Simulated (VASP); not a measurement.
# Band structure of Ni by spin

Nickel (Ni), cubic, space group Fm3̄m (No. 225), a = 3.419 Å. An LDA calculation by VASP (11 × 11 × 11 k-points). The cell of 1 atom carries a moment of 0.57 μB. Zero is the Fermi level, the same for both spins.

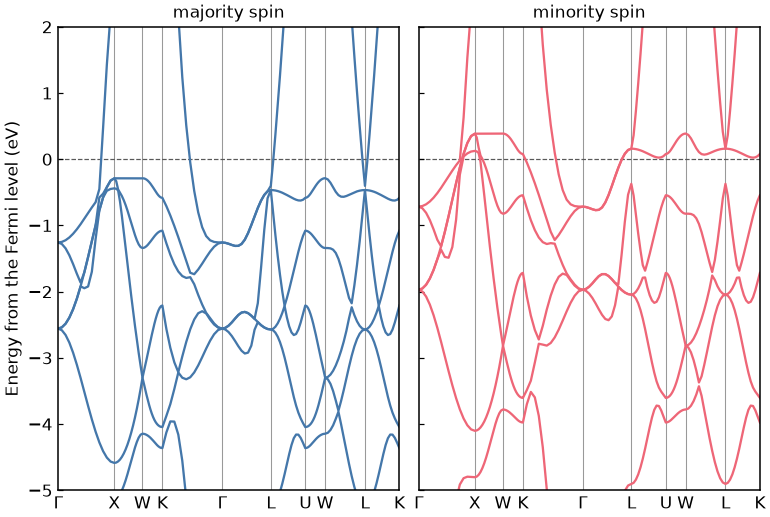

One majority band crosses the Fermi level. Four minority bands cross the Fermi level. The bands are those of this one magnetic state; whether another order of the moments lies lower isn't tested here.

Measured cost: 4.8 s on 4 MPI ranks of Intel Xeon 6975P-C (Granite Rapids), shared host (VASP, SCF and bands, LDA, spin-polarised, Ni, 1 atom, k-mesh 11×11×11, cutoff 400 eV).
